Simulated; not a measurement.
# Geometry relaxation, with input and output: InSe

InSe (4 atoms in the cell), computed with DFT PBE+D3(BJ), scalar-relativistic, plane waves, PAW, no spin polarisation.

The structure derives from an entry of the Crystallography Open Database. It belongs to a series of runs on one base structure; here: the database's cell, atoms relaxed.

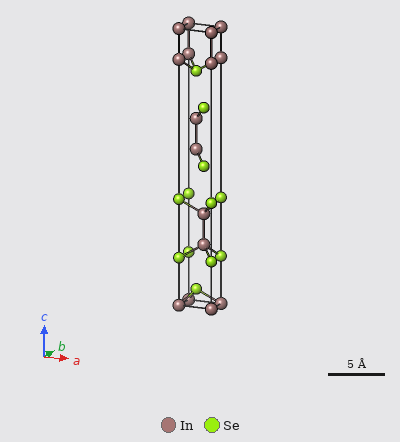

*The starting structure (ball-and-stick view of the cell 3 times as large as that of the calculation, set on its symmetry axes, seen slightly off an axis).*

Near neighbours in the crystal (not all of them lie inside the picture): In has 1 In at 2.82 Å and 3 Se at 2.63 to 2.64 Å; Se has 3 In at 2.63 to 2.64 Å.

**The input**
```yaml
crystal:
  lattice:
    - [2.0, 1.1547005384, 8.44]
    - [-2.0, 1.1547005384, 8.44]
    - [0.0, -2.3094010768, 8.44]
  atoms:
    - { symbol: In, position: [0.0, 0.0, 0.0] }
    - { symbol: In, position: [0.1114, 0.1114, 0.1114] }
    - { symbol: Se, position: [0.6165, 0.6165, 0.6165] }
    - { symbol: Se, position: [0.8281, 0.8281, 0.8281] }
basis:
  ecutwfc: 420
kpoints:
  mp_grid: { grid: [12, 12, 12] }
hamiltonian:
  xc: pbe
  dispersion: d3bj
scf:
  occupations: { method: gaussian, width: 0.02 }
output:
  forces: true
  stress: true
  eigenvalues: true
relax:
  adjacent_minimum: "off"
  f_tol: 0.01
  max_steps: 40
```

Launch command:
```bash
dft run input.yaml --threads 1 --pin off --max-ram 2560MiB --backend cpu --events-out ev --progress --plain --runs-dir out
```

**Log**
```
Warning: output.stress: scf.convergence.dr2_threshold = 1e-7 eV (the SCF's general default) is looser than the 4e-10 eV advised for a printed stress (1e-10 eV for each atom of the cell: 4). What an SCF threshold leaves in a stress goes as its square root, and in the free energy as the threshold itself, and one threshold admits the most on a small cell: of the crystals measured, under no hybrid functional and no lock of the moments, on runs that ended without the residual-converged pass, on stresses that held no estimate of that error, the worst erred by over 100 MPa in a component at 1e-7 eV an atom and by under 5 at 1e-10. Every solve of this run answers to scf.convergence.dr2_threshold, and the tensor of one is reported: a single SCF on the reported geometry and on this run's grids (its basis.xc_grid and basis.ecutrho_ratio typed), with scf.convergence.dr2_threshold at 4e-10 eV or tighter, prints it and tightens no other solve. Else set scf.convergence.dr2_threshold to 4e-10 eV or tighter. The threshold is an SCF's pass mark: one that does not reach it within its budget of iterations ends unconverged, or closes short of it on a stop that the run arms, and scf.convergence.dr2_threshold's page says what that costs each kind of run
basis.fft_grid_basis auto: the FFT boxes are laid along the combinations [[1, 0, -1], [0, 1, -1], [0, 0, 1]] of the cell's own vectors, 4.000, 4.000 and 8.750 Å long. The dense box has 27×27×60 points. Along the cell's own vectors, as sized, it would have 60×60×60, 4.94 times as many. Of the 6 symmetry operations that the crystal satisfies within crystal.symmetry.tolerance (time reversal apart; of a slab, those that keep its plane) the dense box along the cell's own vectors carries 6, and the one as laid loses 4 of those. basis.fft_grid_basis: typed keeps the cell's own vectors: state it where this run's energies or levels are differenced outside the engine with another run's, or held beside a run that keeps those vectors.
Engine: dft, x86_64-unknown-linux-gnu
Pseudopotentials: kind: paw
Pseudopotential: In, paw, valence charge 13, recommended cutoff 420 eV (normal), In.paw
Pseudopotential: Se, paw, valence charge 16, recommended cutoff 420 eV (normal), Se.paw
Functional definition: PBE
  parameter kappa = 0.804
  parameter beta = 0.06672455060314922
  exchange = pbe_x(kappa = kappa, mu = beta*pi^2/3)
  correlation = pbe_c(beta = beta)
Crystal: 4 atoms, lattice volume = 116.948 Å³
Basis set: ecut = 420 eV, 2309 PW (Γ), FFT grids on a1−a3, a2−a3, a3, exchange–correlation on 54×54×120 points (8 copies of the dense FFT grid, shifted against one another)
Bands: 35, of which v1, the nominal top of the filled ones, is band 29 counted from 1 (28 counted from 0)
Symmetry: 6 space group operations
Space group: R3m (ITA 160), of the structure as read, at distance tolerance 4.9e-5 Å
k-points: 189 of 1728 (time reversal used)
Non-local potential: In, projectors of the file, l = 0: 2, l = 1: 2, l = 2: 2, l = 3: 2
Non-local potential: Se, projectors of the file, l = 0: 2, l = 1: 2, l = 2: 3, l = 3: 1
PAW form: soft (Blöchl's): semilocal exchange-correlation on the pseudo side does not see the compensation charge
PAW one-centre angular grid: In, 590 points (default); XC on 64 Gauss nodes
PAW one-centre angular grid: Se, 590 points (default); XC on 64 Gauss nodes
Initial density: superposition of atomic densities (neutral atoms: chi_scale 0, normalization atom), corrected by the library's trained network
Initial wavefunctions: pseudopotential atomic-orbital guess
Functional: x = pbe(κ = 0.804, μ = 0.2195149727645171), c = pbe(β = 0.06672455060314922)
SCF iter   1: F=—  HF=-22137.070078 eV  |F-HF|=—  |Δ(HF+E_count)|=         —  Δρ=1.74e-3  dr2=1.08e-2  ethr=1.77e-3  ⟨swp⟩=7.0  Hψ=27523  notcnv=0
preconditioner: auto → Resta (q_TF=auto, 2.427 Å⁻¹)  ε∞=3.3  [insulator: Δε(μ)=0.436 eV  Ē_g=13.994 eV  σ=0.020 eV  W_gap=1.00  n_scr=30 (ndim 8)  ℏωp=21.2 eV  f_vac=0.086  D(μ)=0.00/eV (n_scr^D=0)  ε∞_Penn≈3.3]
SCF iter   2: F=—  HF=-22137.065827 eV  |F-HF|=—  |Δ(HF+E_count)|=   4.25e-3  Δρ=7.94e-4  dr2=6.33e-4  ethr=1.87e-5  ⟨swp⟩=2.3  Hψ=12620  notcnv=0  defer=224
SCF iter   3: F=—  HF=-22137.065830 eV  |F-HF|=—  |Δ(HF+E_count)|=   2.51e-6  Δρ=3.89e-4  dr2=1.65e-4  ethr=1.09e-6  ⟨swp⟩=2.0  Hψ=9755  notcnv=0  defer=224
SCF iter   4: F=—  HF=-22137.065923 eV  |F-HF|=—  |Δ(HF+E_count)|=   9.39e-5  Δρ=1.04e-4  dr2=1.51e-5  ethr=2.84e-7  ⟨swp⟩=2.3  Hψ=8632  notcnv=0  defer=224
iter 5 did not close the SCF: its close was put off for the readings that it lacked (scf_convergence_deferred on its scf_iter line)
SCF iter   5: F=-22137.065940 eV  HF=-22137.065940 eV  |F-HF|=2.66e-7  |Δ(HF+E_count)|=   1.64e-5  Δρ=2.62e-5  dr2=1.68e-6  ethr=2.60e-8  ⟨swp⟩=2.0  Hψ=11872  notcnv=0  defer=224
SCF iter   6: F=-22137.065941 eV  HF=-22137.065941 eV  |F-HF|=1.77e-7  |Δ(HF+E_count)|=   1.07e-6  Δρ=9.00e-6  dr2=1.32e-7  ethr=2.90e-9  ⟨swp⟩=6.3  Hψ=28103  notcnv=0
SCF 1 converged in 6 iterations: F = -22137.065941 eV  dr2 = 1.32e-7
  greatest PAW one-centre occupation: 1.000 electrons in one spin orbital (limit 2), on the Se atom at site 3 (counted from 0), in its partial waves of l = 2
relax step   1: F+E_penalty+E_count = -22137.06594112 eV  Δ(F+E_penalty+E_count) = +0.000e0 eV  max|allowed force component| = 3.714e-1 eV/Å  Δτ_max = 0.0000 Å  (6 SCF iters, dr2 threshold 2.50e-6 eV, accepted)
Initial density: handed on by an earlier stage of this run
Initial wavefunctions: those handed on with the density
iter 1 solved again at ethr=7.09e-5 eV; its pass at ethr=3.10e-3 eV (dr2=4.11e-2 eV) is discarded
SCF iter   1: F=—  HF=-22137.060275 eV  |F-HF|=—  |Δ(HF+E_count)|=         —  Δρ=5.10e-3  dr2=4.29e-2  ethr=7.09e-5  ⟨swp⟩=1.9  Hψ=22595  notcnv=0  defer=228
preconditioner: auto → Resta (q_TF=auto, 2.427 Å⁻¹)  ε∞=3.3  [insulator: Δε(μ)=0.587 eV  Ē_g=13.891 eV  σ=0.020 eV  W_gap=1.00  n_scr=30 (ndim 8)  ℏωp=21.2 eV  f_vac=0.071  D(μ)=0.00/eV (n_scr^D=0)  ε∞_Penn≈3.3]
SCF iter   2: F=—  HF=-22137.049755 eV  |F-HF|=—  |Δ(HF+E_count)|=   1.05e-2  Δρ=1.83e-3  dr2=3.64e-3  ethr=7.09e-5  ⟨swp⟩=3.5  Hψ=11061  notcnv=0  defer=228
SCF iter   3: F=—  HF=-22137.048859 eV  |F-HF|=—  |Δ(HF+E_count)|=   8.96e-4  Δρ=8.23e-4  dr2=8.64e-4  ethr=6.27e-6  ⟨swp⟩=2.8  Hψ=11216  notcnv=0  defer=228
SCF iter   4: F=—  HF=-22137.048760 eV  |F-HF|=—  |Δ(HF+E_count)|=   9.88e-5  Δρ=1.89e-4  dr2=6.79e-5  ethr=1.49e-6  ⟨swp⟩=2.1  Hψ=11103  notcnv=0  defer=228
SCF iter   5: F=-22137.048767 eV  HF=-22137.048767 eV  |F-HF|=1.80e-7  |Δ(HF+E_count)|=   7.06e-6  Δρ=6.28e-5  dr2=6.62e-6  ethr=1.49e-8  ⟨swp⟩=10.8  Hψ=30422  notcnv=0
SCF 2 converged in 5 iterations: F = -22137.048767 eV  dr2 = 6.62e-6
relax step   2: F+E_penalty+E_count = -22137.04876718 eV  Δ(F+E_penalty+E_count) = +1.717e-2 eV  max|allowed force component| = 6.868e-1 eV/Å  Δτ_max = 0.0507 Å  (5 SCF iters, dr2 threshold 8.62e-6 eV, rejected (line search))
SCF iter   1: F=—  HF=-22137.081778 eV  |F-HF|=—  |Δ(HF+E_count)|=         —  Δρ=3.19e-3  dr2=1.52e-2  ethr=2.69e-4  ⟨swp⟩=4.6  Hψ=15976  notcnv=0  defer=226
preconditioner: auto → Resta (q_TF=auto, 2.427 Å⁻¹)  ε∞=3.3  [insulator: Δε(μ)=0.529 eV  Ē_g=13.947 eV  σ=0.020 eV  W_gap=1.00  n_scr=30 (ndim 8)  ℏωp=21.2 eV  f_vac=0.078  D(μ)=0.00/eV (n_scr^D=0)  ε∞_Penn≈3.3]
SCF iter   2: F=—  HF=-22137.077951 eV  |F-HF|=—  |Δ(HF+E_count)|=   3.83e-3  Δρ=1.10e-3  dr2=1.14e-3  ethr=2.62e-5  ⟨swp⟩=2.8  Hψ=12627  notcnv=0  defer=226
SCF iter   3: F=—  HF=-22137.077648 eV  |F-HF|=—  |Δ(HF+E_count)|=   3.03e-4  Δρ=4.63e-4  dr2=2.53e-4  ethr=1.96e-6  ⟨swp⟩=3.0  Hψ=11509  notcnv=0  defer=226
SCF iter   4: F=—  HF=-22137.077615 eV  |F-HF|=—  |Δ(HF+E_count)|=   3.30e-5  Δρ=1.07e-4  dr2=2.33e-5  ethr=4.37e-7  ⟨swp⟩=3.0  Hψ=11975  notcnv=0  defer=226
SCF iter   5: F=—  HF=-22137.077607 eV  |F-HF|=—  |Δ(HF+E_count)|=   7.80e-6  Δρ=3.69e-5  dr2=2.17e-6  ethr=4.02e-8  ⟨swp⟩=2.0  Hψ=11870  notcnv=0  defer=226
SCF iter   6: F=—  HF=-22137.077608 eV  |F-HF|=—  |Δ(HF+E_count)|=   7.32e-7  Δρ=1.23e-5  dr2=2.36e-7  ethr=3.74e-9  ⟨swp⟩=2.0  Hψ=11870  notcnv=0  defer=226
SCF iter   7: F=-22137.077608 eV  HF=-22137.077608 eV  |F-HF|=1.43e-8  |Δ(HF+E_count)|=   2.53e-7  Δρ=4.31e-6  dr2=2.05e-8  ethr=1.72e-10  ⟨swp⟩=10.4  Hψ=28922  notcnv=0
SCF 3 converged in 7 iterations: F = -22137.077608 eV  dr2 = 2.05e-8
relax step   3: F+E_penalty+E_count = -22137.07760849 eV  Δ(F+E_penalty+E_count) = -1.167e-2 eV  max|allowed force component| = 1.529e-2 eV/Å  Δτ_max = 0.0247 Å  (7 SCF iters, accepted)
SCF iter   1: F=—  HF=-22137.077659 eV  |F-HF|=—  |Δ(HF+E_count)|=         —  Δρ=1.57e-4  dr2=3.08e-5  ethr=9.54e-7  ⟨swp⟩=2.0  Hψ=11869  notcnv=0  defer=228
preconditioner: auto → Resta (q_TF=auto, 2.427 Å⁻¹)  ε∞=3.3  [insulator: Δε(μ)=0.508 eV  Ē_g=13.939 eV  σ=0.020 eV  W_gap=1.00  n_scr=30 (ndim 8)  ℏωp=21.2 eV  f_vac=0.077  D(μ)=0.00/eV (n_scr^D=0)  ε∞_Penn≈3.3]
SCF iter   2: F=—  HF=-22137.077642 eV  |F-HF|=—  |Δ(HF+E_count)|=   1.64e-5  Δρ=6.73e-5  dr2=4.45e-6  ethr=5.31e-8  ⟨swp⟩=2.0  Hψ=8971  notcnv=0  defer=228
SCF iter   3: F=—  HF=-22137.077641 eV  |F-HF|=—  |Δ(HF+E_count)|=   9.82e-7  Δρ=1.70e-5  dr2=3.80e-7  ethr=7.66e-9  ⟨swp⟩=2.0  Hψ=11112  notcnv=0  defer=228
SCF iter   4: F=-22137.077641 eV  HF=-22137.077641 eV  |F-HF|=1.15e-8  |Δ(HF+E_count)|=   7.20e-8  Δρ=6.89e-6  dr2=6.44e-8  ethr=1.72e-10  ⟨swp⟩=8.6  Hψ=28487  notcnv=0
SCF 4 converged in 4 iterations: F = -22137.077641 eV  dr2 = 6.44e-8
relax step   4: F+E_penalty+E_count = -22137.07764130 eV  Δ(F+E_penalty+E_count) = -3.282e-5 eV  max|allowed force component| = 5.317e-4 eV/Å  Δτ_max = 0.0024 Å  (4 SCF iters, accepted)
```

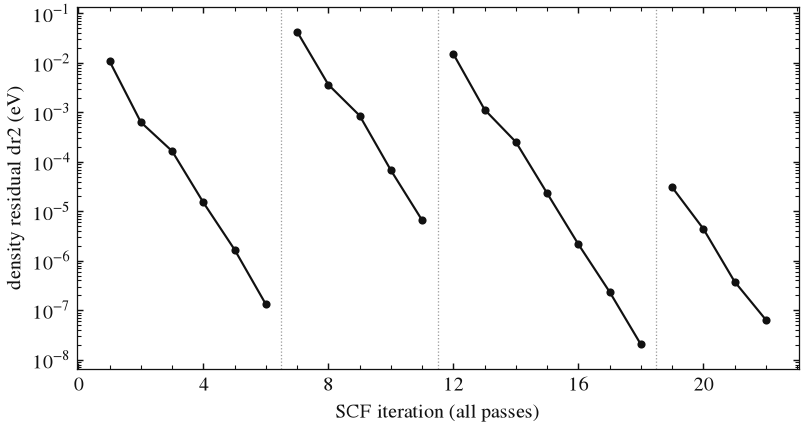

*Convergence of the self-consistent field: density residual dr2 against the SCF iteration. The dotted lines part the SCF passes of the relaxation: geometry steps, rejected trials and re-solves on a re-selected basis.*

The passes take 6, 5, 7 and 4 iterations.

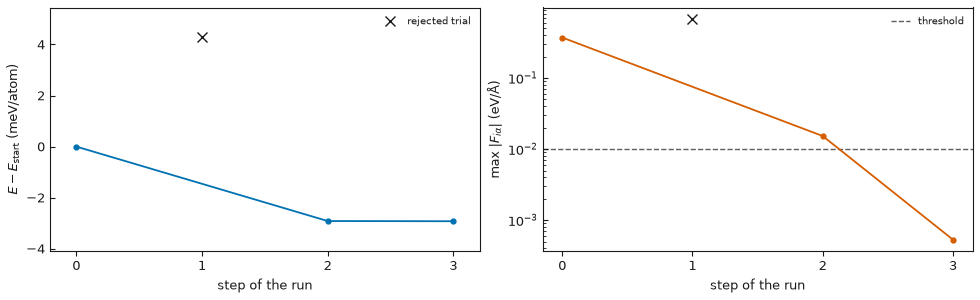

*Progress of the relaxation, step by step (the first geometry is step 0 here and step 1 in the log).*

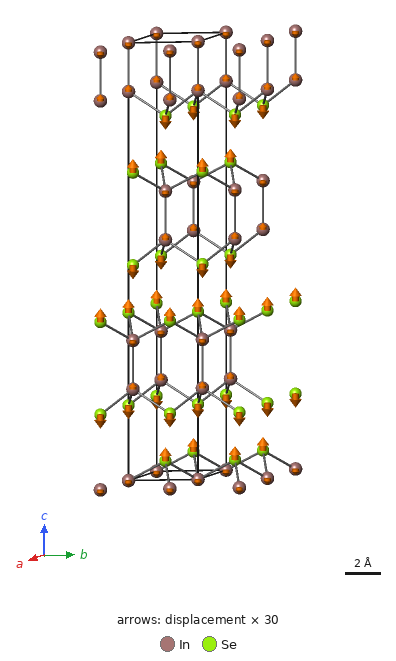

*The starting structure with the displacements as orange arrows, magnified 30 times (ball-and-stick view of the cell 3 times as large as that of the calculation, set on its symmetry axes, repeated 2 × 2 × 1, seen slightly off an axis).*

The energy falls by 2.9 meV per atom in 3 geometry steps. Largest force component: 0.37 eV/Å at the start, 0.00053 eV/Å at the end. The line search rejected the trial step at point 1 (counted from 0) and went back. Se4 moves most: 0.027 Å. By element the largest moves are Se 0.027 Å, In 0.013 Å. The cell stays as it was. Among the contacts that change: In1–In2 2.821 → 2.796 Å, In2–Se4 2.634 → 2.653 Å, In1–Se3 2.636 → 2.654 Å. The space group stays R3m (No. 160). (Atoms are counted from 1 in the order of the input.)

```
SCF converged after 4 iterations
Free energy (F): -22137.077641 eV
Harris-Foulkes:  -22137.077641 eV  (|F-HF|=1.15e-8)
Internal energy: -22137.077641 eV  (E = F + TS)
E sigma→0 (E₀):  -22137.077641 eV
Fermi energy:    7.469741 eV
--- Per-component energies (eV) ---
  E_band       = -911.886115
  E_kinetic    = 722.702037
  E_local      = -7882.594238  (includes V_loc(G=0)·N_el)
  E_nonlocal   = -457.051412
  E_hartree    = 3634.438150
  E_xc         = -638.760057
  E_vxc        = -394.553993  (∫ρ·V_xc dr)
  E_paw        = -12132.725950  (= ΣΔE_a)
  E_vpaw       = -169.264709  (= ΣTr[D̂ρ^β])
  E_aug_tail   = -0.001157  (compensation charges beyond the density's cutoff)
  E_ewald      = -5381.885303
  E_disp       = -1.199711  (pairwise vdW)
  E_smearing   = -0.000000  (= −TS)
  E_closure    = -0.000000  (closes the sum)
  Σ components = -22137.077641   (vs F -22137.077641, Δ=0.00e0)
--- Forces (eV/Å), atoms counted from 1 ---
  atom   1  In     0.00000000     0.00000000     0.00053143
  atom   2  In     0.00000000     0.00000000    -0.00028073
  atom   3  Se     0.00000000    -0.00000000    -0.00050275
  atom   4  Se     0.00000000    -0.00000000     0.00025094
  max |Σ_I F_I| component: 1.12e-6 eV/Å
--- Stress (GPa, compression-positive) ---
        0.587580       0.000000       0.000000
        0.000000       0.587580       0.000000
        0.000000      -0.000000      -0.308932
  P = ⅓ Tr σ = 0.2887 GPa (2.887 kbar)
--- Band table (eV; the first three rows and the last of 189) ---
  k-point 0: bands = ["-40.1615", "-40.1615", "-40.1578", "-40.1578", "-40.1392", "-40.1392", "-40.1367", "-40.1367", "-40.1306", "-40.1286", "-7.5178", "-7.3346", "-7.3346", "-7.2528", "-7.2528", "-7.2434", "-7.2434", "-7.0674", "-7.0674", "-7.0373", "-6.2270", "-5.8142", "0.8980", "3.8103", "5.6849", "6.0320", "6.0320", "6.1437", "6.1437", "9.0610", "9.4226", "11.6790", "11.6790", "12.3980", "12.8329"]
  k-point 1: bands = ["-40.1615", "-40.1615", "-40.1578", "-40.1578", "-40.1392", "-40.1392", "-40.1367", "-40.1367", "-40.1306", "-40.1286", "-7.5174", "-7.3626", "-7.3334", "-7.2793", "-7.2477", "-7.2453", "-7.2399", "-7.0882", "-7.0680", "-7.0103", "-6.1484", "-5.7486", "0.9521", "3.6974", "5.3996", "5.8251", "5.9396", "6.0704", "6.0912", "9.2237", "9.8175", "11.2547", "11.7422", "12.3745", "12.6807"]
  k-point 2: bands = ["-40.1615", "-40.1615", "-40.1578", "-40.1577", "-40.1392", "-40.1392", "-40.1368", "-40.1367", "-40.1306", "-40.1285", "-7.5215", "-7.4211", "-7.3439", "-7.3313", "-7.2505", "-7.2339", "-7.2292", "-7.1071", "-7.0697", "-6.9760", "-5.9388", "-5.5703", "1.0938", "3.3482", "4.6278", "5.4889", "5.7155", "5.8708", "6.1639", "9.4197", "10.0468", "11.0042", "11.8559", "11.8760", "13.0954"]
  k-point 188: bands = ["-40.1615", "-40.1615", "-40.1578", "-40.1578", "-40.1392", "-40.1392", "-40.1367", "-40.1367", "-40.1306", "-40.1286", "-7.5179", "-7.3348", "-7.3348", "-7.2527", "-7.2527", "-7.2435", "-7.2435", "-7.0673", "-7.0673", "-7.0439", "-6.1006", "-5.9508", "1.2485", "2.8954", "5.9650", "5.9650", "6.2179", "6.2179", "7.2149", "7.7246", "9.5409", "11.5940", "11.5940", "12.9357", "12.9627"]
--- Relaxed structure (4 steps of the walk, 3 accepted, 0 SCFs on fresh bases) ---
  F+E_penalty+E_count = -22137.07764130 eV   max|allowed force component| = 5.317e-4 eV/Å
  atoms:
    - { symbol: In, position: [0.00047155843026534935, 0.00047155843026534935, 0.00047155843026534984] }
    - { symbol: In, position: [0.11089844724406889, 0.11089844724406889, 0.11089844724406887] }
    - { symbol: Se, position: [0.6154589603935195, 0.6154589603935195, 0.6154589603935195] }
    - { symbol: Se, position: [0.8291710339321462, 0.8291710339321462, 0.8291710339321462] }
```

**Trajectory as extended XYZ (Å, eV, eV/Å), 4 frames, from step=1 to step=4**
```
4
Lattice="2.0000 1.1547 8.4400 -2.0000 1.1547 8.4400 0.0000 -2.3094 8.4400" Properties=species:S:1:pos:R:3:forces:R:3 step=1 energy=-22137.06594
In    0.0000    0.0000    0.0000    0.0000   0.0000   0.3590
In    0.0000    0.0000    2.8206    0.0000   0.0000  -0.3714
Se    0.0000    0.0000   15.6098    0.0000   0.0000  -0.2619
Se    0.0000    0.0000   20.9675    0.0000   0.0000   0.2743
4
Lattice="2.0000 1.1547 8.4400 -2.0000 1.1547 8.4400 0.0000 -2.3094 8.4400" Properties=species:S:1:pos:R:3:forces:R:3 step=2 energy=-22137.04877 accepted=F
In    0.0000    0.0000    0.0424    0.0000   0.0000  -0.6690
In    0.0000    0.0000    2.7764    0.0000   0.0000   0.6868
Se    0.0000    0.0000   15.5609    0.0000   0.0000   0.3450
Se    0.0000    0.0000   21.0182    0.0000   0.0000  -0.3628
4
Lattice="2.0000 1.1547 8.4400 -2.0000 1.1547 8.4400 0.0000 -2.3094 8.4400" Properties=species:S:1:pos:R:3:forces:R:3 step=3 energy=-22137.07761
In    0.0000    0.0000    0.0124    0.0000   0.0000   0.0086
In    0.0000    0.0000    2.8076    0.0000   0.0000  -0.0095
Se    0.0000    0.0000   15.5858    0.0000   0.0000  -0.0144
Se    0.0000    0.0000   20.9922    0.0000   0.0000   0.0153
4
Lattice="2.0000 1.1547 8.4400 -2.0000 1.1547 8.4400 0.0000 -2.3094 8.4400" Properties=species:S:1:pos:R:3:forces:R:3 step=4 energy=-22137.07764
In    0.0000    0.0000    0.0119    0.0000   0.0000   0.0005
In    0.0000    0.0000    2.8079    0.0000   0.0000  -0.0003
Se    0.0000    0.0000   15.5834    0.0000   0.0000  -0.0005
Se    0.0000    0.0000   20.9946    0.0000   0.0000   0.0003
```

**Key numbers**

| quantity | value |
| --- | --- |
| outcome | converged |
| space group (tolerance 0.01 Å) | R3m (160) |
| electrons treated | 58 |
| free energy | −22137.0776 eV |
| Fermi energy | 7.470 eV |
| gap on the k-point mesh | 0.51 eV |
| pressure | 0.29 GPa |
| final volume | 116.95 Å³ |
| largest force (length of the vector) at the end | 0.001 eV/Å |
| final cell | a = 8.750 Å, b = 8.750 Å, c = 8.750 Å, α = 26.43°, β = 26.43°, γ = 26.43° |
| hardware | 1 thread of Intel Xeon @ 2.70GHz, 189 GiB of memory available, shared host |
| wall time | 6.3 min |
| peak memory | 0.83 GiB |

Warnings of the run: the SCF threshold is looser than advised for the printed stress.
